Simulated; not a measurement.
What is the Fermi surface of NaAg3 (space group Pm-3m, No. 221)?

```
CELL_PARAMETERS angstrom
4.24419 0.00000 0.00000
0.00000 4.24419 0.00000
0.00000 0.00000 4.24419
ATOMIC_POSITIONS crystal
Na 0.00000 0.00000 0.00000
Ag 0.00000 0.50000 0.50000
Ag 0.50000 0.00000 0.50000
Ag 0.50000 0.50000 0.00000
```

The calculation used DFT LDA, scalar-relativistic, plane waves, PAW; levels and slopes on a dense k mesh at the converged density. No spin polarisation. The levels come from a k mesh of 28×28×28 points. Unrelaxed database geometry (residual pressure −8 GPa). The cell comes from a database of computed structures, not from a measurement.

Three bands cross the Fermi level; this is a three-dimensional metal. The density of states at the Fermi level is 1.1 states/eV per primitive cell. The intraband plasma frequency is 6.5 eV in all directions.

Band 33: an open hole network that joins neighbouring zones in all directions (13 % of the zone); mean Fermi speed 11 × 10⁵ m/s; weight Ag (82 %) and Na (18 %).
Band 34: three electron pockets centred at M (each 4.3 % of the zone); mean Fermi speed 9.9 × 10⁵ m/s.
Band 35: three electron pockets centred at M (each 0.10 % of the zone); mean Fermi speed 8.1 × 10⁵ m/s; weight Ag (72 %) and Na (28 %).
A pocket cut by a face of the zone is counted once with the part on the opposite face.
Weights are shares of the states' density in the atoms' Voronoi cells.

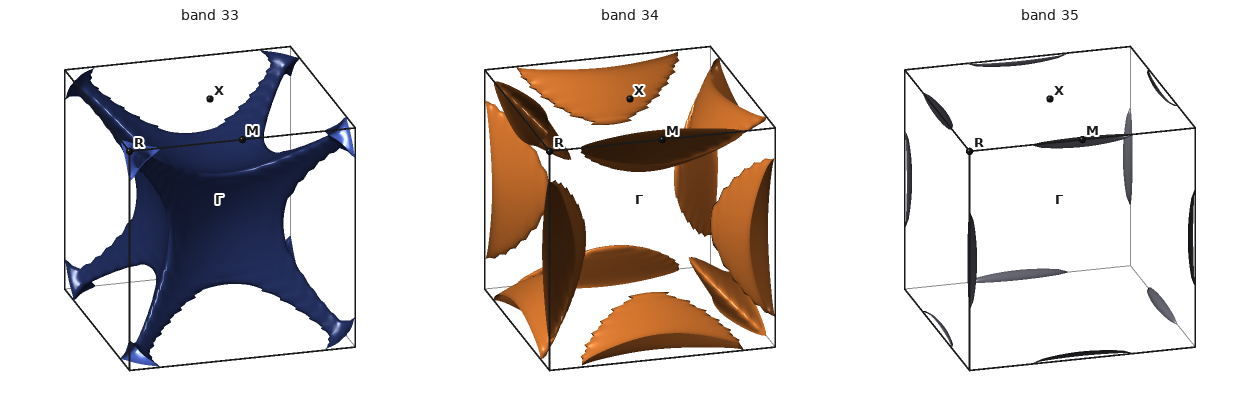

Each panel holds one band. The brighter face of a sheet looks towards empty states.

Spin-orbit coupling is left out; with Ag it can split, shift or remove sheets. Necks and pockets thinner than about two mesh steps aren't resolved, so separate pockets may in truth be joined.

Cost: 91 s on 1 thread of Arm Neoverse V1 (shared host), peak memory 1 GiB.
